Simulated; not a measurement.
## Run report: HO, single-point calculation

The run: single-point calculation of HO (slab, 2 atoms in the cell). Method and program: DFT PBE, scalar-relativistic, plane waves, PAW, spin-polarised.

The structure derives from an entry of the Crystallography Open Database. It belongs to a series of runs on one base structure; here: the adsorbate layer alone at its adsorbed places. Figures and captions count atoms from 1; the log counts them from 0 in places.

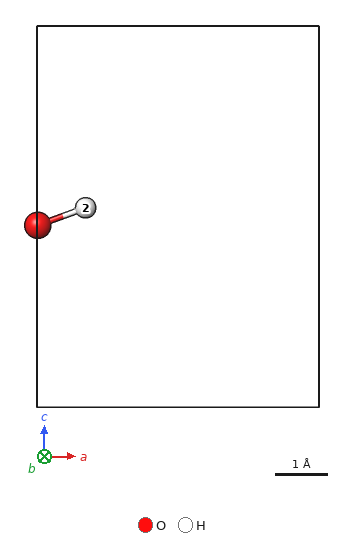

Fig. 1: The structure (ball-and-stick view of the cell of the calculation, with the vacuum cut short, along the b axis; atoms are numbered from 1 in the order of the input). An atom can appear more than once, as a periodic image.

## The input
```yaml
crystal:
  lattice:
    - [5.42973156, 0.0, 0.0]
    - [0.0, 5.42973156, 0.0]
    - [0.0, 0.0, 26.2190998744]
  atoms:
    - { symbol: O, position: [0.0028407545, 0.2499992258, 0.6243918008], spin: 1.0 }
    - { symbol: H, position: [0.1724060236, 0.2500052639, 0.6372371266] }
basis:
  ecutwfc: 600.0
  fft_grid_basis: typed
kpoints:
  mp_grid: { grid: [5, 5, 1] }
hamiltonian:
  xc: pbe
  pseudopotentials: { kind: paw }
scf:
  occupations: { method: gaussian, width: 0.1 }
output:
  forces: true
  eigenvalues: true
  populations: true
  write_density: true
  volumetric_format: npy
efield:
  axis: 3
  dipole_correction: true
  ramp_width: 0.04
magnetization:
  spin_polarized: true
```

Machine: 4 threads of Intel Xeon @ 2.50GHz (Skylake/Cascade Lake), 16 GiB of memory available, shared host.

Launch command:
```bash
dft run input.yaml --threads 4 --pin off --max-ram 8847MiB --backend cpu --events-out ev --progress --plain --runs-dir out
```

## Output
```
Warning: the atoms were moved onto the symmetric positions of the space group found under crystal.symmetry.tolerance 1.0e-5 (fractional; no operation is sought that the atoms, as they stand in a round, miss by more than twice it, and no atom is moved by as much as it), and the run uses the moved positions. Before a round's move an operation carried an atom to 3.28e-5 Å from where it should land, the largest such distance. Atom 1 (counting from 0) moved farthest, by 2.86e-5 Å; the longest move in fractions of the cell, of whichever atom, is 0.52 of the tolerance, in 1 round. To run the atoms as typed, lower crystal.symmetry.tolerance until the operations that they miss are no longer found, or set crystal.symmetry.detect: false (a key that needs symmetry detection or time reversal refuses this as the deck is read). The positions used, in the order of the run's atom list: position: [0.0028407545, 0.25, 0.6243918008]; position: [0.1724060236, 0.25, 0.6372371266];
Engine: dft, x86_64-unknown-linux-gnu
Pseudopotentials: kind: paw
Pseudopotential: O, paw, valence charge 6, recommended cutoff 420 eV (normal), O.paw
Pseudopotential: H, paw, valence charge 1, recommended cutoff 420 eV (normal), H.paw
Functional definition: PBE
  parameter kappa = 0.804
  parameter beta = 0.06672455060314922
  exchange = pbe_x(kappa = kappa, mu = beta*pi^2/3)
  correlation = pbe_c(beta = beta)
Crystal: 2 atoms, lattice volume = 772.991 Å³
Basis set: ecut = 600 eV, 25853 PW (Γ), exchange–correlation on 90×90×432 points (8 copies of the dense FFT grid, shifted against one another)
Bands: 8, of which v1, the nominal top of the filled ones, is band 4 counted from 1 (3 counted from 0)
Symmetry: 2 space group operations
k-points: 9 of 25 (time reversal used)
Non-local potential: O, projectors of the file, l = 0: 2, l = 1: 2, l = 2: 1
Non-local potential: H, projectors of the file, l = 0: 2, l = 1: 1
PAW form: soft (Blöchl's): semilocal exchange-correlation on the pseudo side does not see the compensation charge
PAW one-centre angular grid: O, 110 points (default); XC on 64 Gauss nodes
PAW one-centre angular grid: H, 110 points (default); XC on 64 Gauss nodes
Initial density: superposition of atomic densities (neutral atoms: chi_scale 0, normalization atom)
Starting moments: Σ|m| = 1 μB on 1 of 2 sites
Initial wavefunctions: pseudopotential atomic-orbital guess
Functional: x = pbe(κ = 0.804, μ = 0.2195149727645171), c = pbe(β = 0.06672455060314922)
SCF iter   1: F=—  HF=-580.480194 eV  |F-HF|=—  |Δ(HF+E_count)|=         —  Δρ=9.12e-3 (↑8.11e-3 ↓9.12e-3)  dr2=1.55e0  dr2_m=1.41e-1  M=1.000 μB ∫|m|=1.032 μB  β_m=1.00  ethr=3.10e-3  p=0.000 e·Å  D=5.61e-8 V/Å  ΔV_dip=-0.00 eV  dr2_dipole=2.77e-3  V_vac-E_F(+/−)=9.68/9.68 eV  ⟨swp⟩=6.6  Hψ=1254  notcnv=0
efield: sawtooth ramp at fractional position 0.1108 (placed from the atoms, in the widest stretch of the axis that holds none; the zero of the levels goes with the place), width 0.0400; the density the first Hamiltonian is built on has a dipole p = 0.000 e·Å; the dipole correction subtracts the counter field D = 5.61e-8 V/Å, which shifts the + side's vacuum level by -0.00 eV against the − side's; the planar-averaged density in the ramp window peaks in size at 9.5e-8 e/Å³
preconditioner: auto → none  [metal: Δε(μ)=0.000 eV  Ē_g=10.974 eV  σ=0.100 eV  W_gap=0.00  n_scr=22 (ndim 8)  ℏωp=3.0 eV  f_vac=0.892  D(μ)=11.26/eV (n_scr^D=48)  sad-step TF]
SCF iter   2: F=—  HF=-580.190792 eV  |F-HF|=—  |Δ(HF+E_count)|=   2.89e-1  Δρ=4.12e-3 (↑4.12e-3 ↓3.99e-3)  dr2=4.47e-1  dr2_m=2.78e-3  M=1.000 μB ∫|m|=1.029 μB  β_m=1.00  ethr=3.10e-3  p=0.000 e·Å  D=1.15e-7 V/Å  ΔV_dip=-0.00 eV  dr2_dipole=2.16e-3  V_vac-E_F(+/−)=8.48/8.48 eV  ⟨swp⟩=3.0  Hψ=460  notcnv=0  κ⁻¹=1.0e0(r=1)
SCF iter   3: F=—  HF=-580.086567 eV  |F-HF|=—  |Δ(HF+E_count)|=   1.04e-1  Δρ=2.28e-3 (↑2.28e-3 ↓2.05e-3)  dr2=7.30e-2  dr2_m=2.82e-4  M=1.000 μB ∫|m|=1.028 μB  β_m=0.30  ethr=3.10e-3  p=0.036 e·Å  D=8.53e-3 V/Å  ΔV_dip=-0.22 eV  dr2_dipole=6.98e-4  V_vac-E_F(+/−)=7.41/7.63 eV  ⟨swp⟩=4.4  Hψ=358  notcnv=0  κ⁻¹=1.8e-2(r=2)
SCF iter   4: F=—  HF=-580.079115 eV  |F-HF|=—  |Δ(HF+E_count)|=   7.45e-3  Δρ=5.23e-4 (↑5.23e-4 ↓4.33e-4)  dr2=4.65e-3  dr2_m=2.79e-4  M=1.000 μB ∫|m|=1.027 μB  β_m=1.00  ethr=1.04e-3  p=0.102 e·Å  D=2.39e-2 V/Å  ΔV_dip=-0.63 eV  dr2_dipole=4.95e-6  V_vac-E_F(+/−)=7.04/7.67 eV  ⟨swp⟩=3.5  Hψ=436  notcnv=0  κ⁻¹=3.4e-4(r=3)
SCF iter   5: F=—  HF=-580.082486 eV  |F-HF|=—  |Δ(HF+E_count)|=   3.37e-3  Δρ=1.48e-3 (↑2.00e-4 ↓1.48e-3)  dr2=5.91e-3  dr2_m=3.22e-3  M=1.000 μB ∫|m|=1.026 μB  β_m=1.00  ethr=6.65e-5  p=0.105 e·Å  D=2.46e-2 V/Å  ΔV_dip=-0.65 eV  dr2_dipole=3.27e-7  V_vac-E_F(+/−)=6.92/7.57 eV  ⟨swp⟩=2.7  Hψ=271  notcnv=0  κ⁻¹=1.6e-4(r=4)
SCF iter   6: F=—  HF=-580.103750 eV  |F-HF|=—  |Δ(HF+E_count)|=   2.13e-2  Δρ=8.59e-3 (↑9.02e-4 ↓8.59e-3)  dr2=1.94e-1  dr2_m=1.05e-1  M=1.000 μB ∫|m|=1.033 μB  β_m=1.00  ethr=6.65e-5  p=0.106 e·Å  D=2.49e-2 V/Å  ΔV_dip=-0.65 eV  dr2_dipole=2.16e-8  V_vac-E_F(+/−)=6.88/7.53 eV  ⟨swp⟩=2.3  Hψ=252  notcnv=0  κ⁻¹=5.7e-5(r=5)
SCF iter   7: F=—  HF=-580.265017 eV  |F-HF|=—  |Δ(HF+E_count)|=   1.61e-1  Δρ=9.93e-3 (↑4.38e-3 ↓9.93e-3)  dr2=4.41e-1  dr2_m=5.50e-2  M=1.000 μB ∫|m|=1.057 μB  β_m=1.00  ethr=6.65e-5  p=0.106 e·Å  D=2.48e-2 V/Å  ΔV_dip=-0.65 eV  dr2_dipole=1.61e-7  V_vac-E_F(+/−)=6.89/7.54 eV  ⟨swp⟩=2.2  Hψ=292  notcnv=0  κ⁻¹=3.7e-5(r=6)
SCF iter   8: F=—  HF=-580.329258 eV  |F-HF|=—  |Δ(HF+E_count)|=   6.42e-2  Δρ=7.17e-3 (↑6.88e-3 ↓7.17e-3)  dr2=4.27e-1  dr2_m=4.47e-4  M=1.000 μB ∫|m|=1.057 μB  β_m=1.00  ethr=6.65e-5  p=0.107 e·Å  D=2.50e-2 V/Å  ΔV_dip=-0.65 eV  dr2_dipole=6.74e-8  V_vac-E_F(+/−)=6.84/7.50 eV  ⟨swp⟩=2.1  Hψ=437  notcnv=0  κ⁻¹=2.3e-6(r=7)
SCF iter   9: F=—  HF=-580.364840 eV  |F-HF|=—  |Δ(HF+E_count)|=   3.56e-2  Δρ=7.15e-3 (↑7.15e-3 ↓6.95e-3)  dr2=4.30e-1  dr2_m=3.47e-4  M=1.000 μB ∫|m|=1.054 μB  β_m=1.00  ethr=6.65e-5  p=0.107 e·Å  D=2.50e-2 V/Å  ΔV_dip=-0.65 eV  dr2_dipole=9.92e-8  V_vac-E_F(+/−)=6.84/7.50 eV  ⟨swp⟩=2.0  Hψ=180  notcnv=0  κ⁻¹=8.2e-7(r=8)
SCF iter  10: F=—  HF=-580.375763 eV  |F-HF|=—  |Δ(HF+E_count)|=   1.09e-2  Δρ=6.99e-3 (↑6.99e-3 ↓6.76e-3)  dr2=4.10e-1  dr2_m=4.01e-4  M=1.000 μB ∫|m|=1.053 μB  β_m=1.00  ethr=6.65e-5  p=0.107 e·Å  D=2.51e-2 V/Å  ΔV_dip=-0.66 eV  dr2_dipole=5.51e-9  V_vac-E_F(+/−)=6.84/7.50 eV  ⟨swp⟩=1.5  Hψ=153  notcnv=0  κ⁻¹=2.0e-6(r=8)
SCF iter  11: F=—  HF=-580.372526 eV  |F-HF|=—  |Δ(HF+E_count)|=   3.24e-3  Δρ=6.69e-3 (↑6.69e-3 ↓6.46e-3)  dr2=3.74e-1  dr2_m=3.84e-4  M=1.000 μB ∫|m|=1.052 μB  β_m=1.00  ethr=6.65e-5  p=0.107 e·Å  D=2.51e-2 V/Å  ΔV_dip=-0.66 eV  dr2_dipole=3.77e-9  V_vac-E_F(+/−)=6.82/7.48 eV  ⟨swp⟩=1.9  Hψ=179  notcnv=0  κ⁻¹=3.7e-7(r=8)
SCF iter  12: F=—  HF=-580.377839 eV  |F-HF|=—  |Δ(HF+E_count)|=   5.31e-3  Δρ=6.67e-3 (↑6.67e-3 ↓6.44e-3)  dr2=3.73e-1  dr2_m=3.84e-4  M=1.000 μB ∫|m|=1.051 μB  β_m=1.00  ethr=6.65e-5  p=0.108 e·Å  D=2.52e-2 V/Å  ΔV_dip=-0.66 eV  dr2_dipole=7.01e-9  V_vac-E_F(+/−)=6.82/7.48 eV  ⟨swp⟩=2.0  Hψ=179  notcnv=0  κ⁻¹=1.4e-6(r=8)
SCF iter  13: F=—  HF=-580.383238 eV  |F-HF|=—  |Δ(HF+E_count)|=   5.40e-3  Δρ=6.72e-3 (↑6.72e-3 ↓6.48e-3)  dr2=3.78e-1  dr2_m=3.96e-4  M=1.000 μB ∫|m|=1.050 μB  β_m=1.00  ethr=6.65e-5  p=0.107 e·Å  D=2.51e-2 V/Å  ΔV_dip=-0.66 eV  dr2_dipole=3.16e-9  V_vac-E_F(+/−)=6.82/7.48 eV  ⟨swp⟩=2.0  Hψ=178  notcnv=0  κ⁻¹=9.7e-8(r=8)
SCF iter  14: F=—  HF=-580.343639 eV  |F-HF|=—  |Δ(HF+E_count)|=   3.96e-2  Δρ=5.70e-3 (↑5.70e-3 ↓5.53e-3)  dr2=2.72e-1  dr2_m=3.09e-4  M=1.000 μB ∫|m|=1.051 μB  β_m=1.00  ethr=6.65e-5  p=0.107 e·Å  D=2.51e-2 V/Å  ΔV_dip=-0.66 eV  dr2_dipole=1.81e-8  V_vac-E_F(+/−)=6.78/7.44 eV  ⟨swp⟩=2.5  Hψ=251  notcnv=0  κ⁻¹=1.8e-7(r=8)
SCF iter  15: F=—  HF=-580.247111 eV  |F-HF|=—  |Δ(HF+E_count)|=   9.65e-2  Δρ=8.72e-4 (↑8.72e-4 ↓8.58e-4)  dr2=9.18e-3  dr2_m=3.84e-4  M=1.000 μB ∫|m|=1.056 μB  β_m=1.00  ethr=6.65e-5  p=0.104 e·Å  D=2.43e-2 V/Å  ΔV_dip=-0.64 eV  dr2_dipole=2.77e-6  V_vac-E_F(+/−)=6.63/7.27 eV  ⟨swp⟩=3.1  Hψ=479  notcnv=0  defer=9  κ⁻¹=2.8e-8(r=8)
SCF iter  16: F=—  HF=-580.245145 eV  |F-HF|=—  |Δ(HF+E_count)|=   1.97e-3  Δρ=5.91e-4 (↑5.91e-4 ↓5.89e-4)  dr2=3.81e-3  dr2_m=1.78e-5  M=1.000 μB ∫|m|=1.057 μB  β_m=1.20  ethr=6.65e-5  p=0.104 e·Å  D=2.45e-2 V/Å  ΔV_dip=-0.64 eV  dr2_dipole=1.77e-6  V_vac-E_F(+/−)=6.66/7.30 eV  ⟨swp⟩=2.0  Hψ=198  notcnv=0  defer=9
Mixer restart at iter 16: flushing history
spin-set hold released at iteration 16 (site moments' squared step at or under half its running peak, from the soft ceiling on): the magnetisation degrees of freedom join the quasi-Newton model from the next iteration; the mixer history was flushed
SCF iter  17: F=—  HF=-580.244590 eV  |F-HF|=—  |Δ(HF+E_count)|=   5.55e-4  Δρ=3.79e-4 (↑3.57e-4 ↓3.79e-4)  dr2=1.26e-3  dr2_m=2.36e-6  M=1.000 μB ∫|m|=1.057 μB  β_m=1.20  ethr=5.44e-5  p=0.106 e·Å  D=2.47e-2 V/Å  ΔV_dip=-0.65 eV  dr2_dipole=4.89e-7  V_vac-E_F(+/−)=6.69/7.34 eV  ⟨swp⟩=1.1  Hψ=139  notcnv=0  defer=9  κ⁻¹=1.0e0(r=1)
density mixer auto → broyden: gapped, with many states about μ (density of states about μ 0.94 of a free-electron gas's, 22 screened modes)
SCF iter  18: F=—  HF=-580.244629 eV  |F-HF|=—  |Δ(HF+E_count)|=   3.95e-5  Δρ=1.21e-4 (↑1.21e-4 ↓1.13e-4)  dr2=1.16e-4  dr2_m=1.05e-6  M=1.000 μB ∫|m|=1.057 μB  β_m=1.20  ethr=1.80e-5  p=0.107 e·Å  D=2.50e-2 V/Å  ΔV_dip=-0.66 eV  dr2_dipole=4.56e-9  V_vac-E_F(+/−)=6.71/7.37 eV  ⟨swp⟩=2.0  Hψ=180  notcnv=0  defer=9  κ⁻¹=1.8e-2(r=2)
SCF iter  19: F=—  HF=-580.244665 eV  |F-HF|=—  |Δ(HF+E_count)|=   3.58e-5  Δρ=4.93e-5 (↑4.93e-5 ↓3.55e-5)  dr2=1.39e-5  dr2_m=1.68e-6  M=1.000 μB ∫|m|=1.057 μB  β_m=1.20  ethr=1.66e-6  p=0.107 e·Å  D=2.50e-2 V/Å  ΔV_dip=-0.66 eV  dr2_dipole=4.31e-8  V_vac-E_F(+/−)=6.70/7.36 eV  ⟨swp⟩=2.5  Hψ=197  notcnv=0  defer=9  κ⁻¹=1.4e-2(r=3)
SCF iter  20: F=—  HF=-580.244687 eV  |F-HF|=—  |Δ(HF+E_count)|=   2.20e-5  Δρ=2.02e-5 (↑1.90e-5 ↓2.02e-5)  dr2=3.71e-6  dr2_m=6.30e-9  M=1.000 μB ∫|m|=1.057 μB  β_m=1.20  ethr=1.98e-7  p=0.107 e·Å  D=2.50e-2 V/Å  ΔV_dip=-0.66 eV  dr2_dipole=2.27e-8  V_vac-E_F(+/−)=6.70/7.36 eV  ⟨swp⟩=2.5  Hψ=207  notcnv=0  defer=9  κ⁻¹=1.2e-3(r=4)
SCF iter  21: F=—  HF=-580.244691 eV  |F-HF|=—  |Δ(HF+E_count)|=   3.71e-6  Δρ=7.73e-6 (↑7.73e-6 ↓7.58e-6)  dr2=3.91e-7  dr2_m=1.04e-8  M=1.000 μB ∫|m|=1.057 μB  β_m=1.20  ethr=5.29e-8  p=0.107 e·Å  D=2.49e-2 V/Å  ΔV_dip=-0.65 eV  dr2_dipole=1.73e-9  V_vac-E_F(+/−)=6.71/7.36 eV  ⟨swp⟩=2.5  Hψ=171  notcnv=0  defer=9  κ⁻¹=4.6e-4(r=5)
SCF iter  22: F=-580.244692 eV  HF=-580.244692 eV  |F-HF|=6.50e-8  |Δ(HF+E_count)|=   1.09e-6  Δρ=2.20e-6 (↑2.20e-6 ↓1.66e-6)  dr2=3.69e-8  dr2_m=2.06e-9  M=1.000 μB ∫|m|=1.057 μB  ethr=1.43e-9  p=0.106 e·Å  D=2.49e-2 V/Å  ΔV_dip=-0.65 eV  dr2_dipole=9.21e-13  V_vac-E_F(+/−)=6.71/7.36 eV  ⟨swp⟩=9.1  Hψ=1165  notcnv=0
SCF 1 converged in 22 iterations: F = -580.244692 eV  dr2 = 3.69e-8
  greatest PAW one-centre occupation: 0.884 electrons in one spin orbital (limit 2), on the O atom at site 0 (counted from 0), in its partial waves of l = 0
```

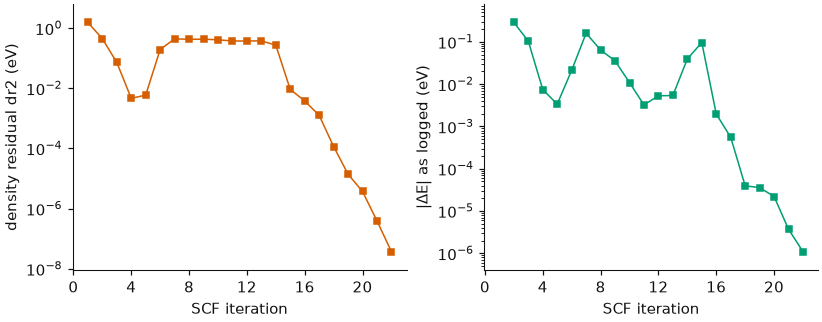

Fig. 2: Convergence of the self-consistent field: density residual dr2 and size of the energy change against the SCF iteration. The residual falls unevenly and jumps up by a factor of two or more 2 times on the way down.

```
this state was not tested for a lower state beside it, because the mixer in use, unlike msr1, does not test its closes by its own steps (another_mixer; see scf.mixing.algorithm and scf.lower_state_search)
SCF converged after 22 iterations
Magnetization: 1.0000 μB (4.0000 up, 3.0000 down)
Absolute magnetization: 1.0580 μB (∫|ρ↑−ρ↓|, with the PAW one-centre terms)
Spin contamination: 0.0023 ħ² per cell (⟨S²⟩ above its minimum at these occupations)
Per-site moments (μB) at R_I (Å): [(0.32398310238606154, 0.40439870181498905), (-0.005044489681779154, 0.40439870181498905)]
Free energy (F): -580.244692 eV
Harris-Foulkes:  -580.244692 eV  (|F-HF|=6.50e-8)
Internal energy: -580.244692 eV  (E = F + TS)
E sigma→0 (E₀):  -580.244692 eV
Fermi energy:    -6.865099 eV
Dipole field:    D = 0.024912 V/Å  (p = 0.106421 e·Å, saw-weighted, corrected)
Work function:   Φ+ = 6.7051 eV   Φ− = 7.3583 eV
Levels:          The Fermi level and band energies are counted from a zero that moves with the ramp; work functions are not
--- Per-component energies (eV) ---
  E_band       = -96.937511
  E_kinetic    = 183.354131
  E_local      = -1287.335514  (includes V_loc(G=0)·N_el)
  E_nonlocal   = 50.982681
  E_hartree    = 547.092050
  E_xc         = -80.168536
  E_vxc        = -102.075941  (∫ρ·V_xc dr)
  E_paw        = -158.299031  (= ΣΔE_a)
  E_vpaw       = -36.069117  (= ΣTr[D̂ρ^β])
  E_aug_tail   = 0.000526  (compensation charges beyond the density's cutoff)
  E_efield     = 0.001326  (sawtooth field / dipole correction)
  E_vefield    = 0.023627  (∫n·V_field dr)
  E_ewald      = 164.127676
  E_smearing   = -0.000000  (= −TS)
  E_closure    = -0.000000  (closes the sum)
  Σ components = -580.244692   (vs F -580.244692, Δ=0.00e0)
--- Forces (eV/Å), atoms counted from 1 ---
  atom   1  O     -0.16677803     0.00000000    -0.01981551
  atom   2  H      0.16681023     0.00000000     0.01980460
  max |Σ_I F_I| component: 3.22e-5 eV/Å
--- Band table (eV; the first three rows and the last of 18) ---
  k-point 0 ↑: bands = ["-25.3647", "-11.6131", "-9.9043", "-7.9451", "-1.4355", "-0.0477", "0.2509", "0.7170"]
  k-point 1 ↑: bands = ["-25.3646", "-11.6126", "-9.9105", "-7.9438", "-1.2467", "0.1543", "0.4518", "0.9054"]
  k-point 2 ↑: bands = ["-25.3645", "-11.6118", "-9.9206", "-7.9417", "-0.7572", "0.5620", "0.7797", "1.0533"]
  k-point 8 ↓: bands = ["-23.7878", "-11.0018", "-7.3124", "-6.4212", "0.1142", "1.4098", "1.6304", "1.8165"]
--- Löwdin populations: 2 sites ---
  site symbol       q [e]    m [muB]
     0      O      6.3666     1.0237
     1      H      0.5589    -0.0217
  spilling = 0.010648 (of n_electrons = 7.000000)
```

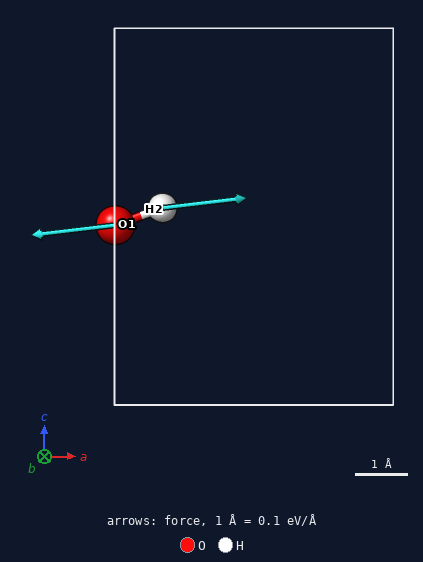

Fig. 3: Forces on the atoms as teal arrows (ball-and-stick view of the cell of the calculation, with the vacuum cut short, along the b axis; atoms are numbered from 1 in the order of the input). The largest act on H2 (0.17 eV/Å); O1 (0.17 eV/Å). The geometry is not a stationary point of this energy.

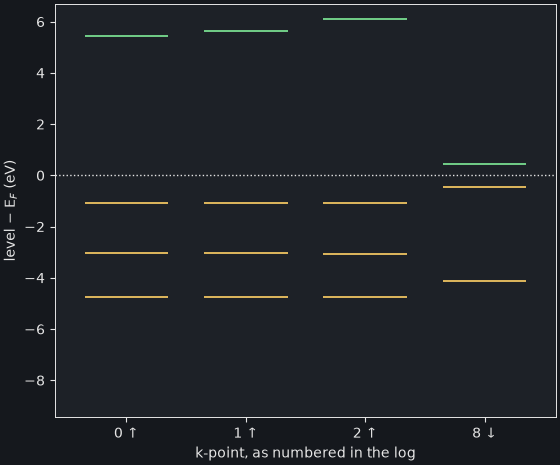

Fig. 4: Kohn–Sham levels near the Fermi level (dotted) at the few k-points that the log prints; levels within 0.02 eV of each other stand side by side. Among these points the highest filled and lowest empty levels are 0.89 eV apart, which is the gap on the mesh.

## Summary

| quantity | value |
| --- | --- |
| outcome | converged |
| electrons treated | 7 |
| free energy | −580.2447 eV |
| work function, top face | 6.71 eV |
| work function, bottom face | 7.36 eV |
| Fermi energy | −6.865 eV |
| gap on the k-point mesh | 0.88 eV |
| net moment of the cell | 1.00 μB |
| integrated absolute moment | 1.06 μB |
| work function (upper face) | 6.71 eV |
| largest force (length of the vector) | 0.168 eV/Å |
| wall time | 21 s (CPU time 78 s) |
| peak memory | 1.4 GiB |

## Notes

The program warns: the state was not tested for a lower one; the structure was made exactly symmetric.
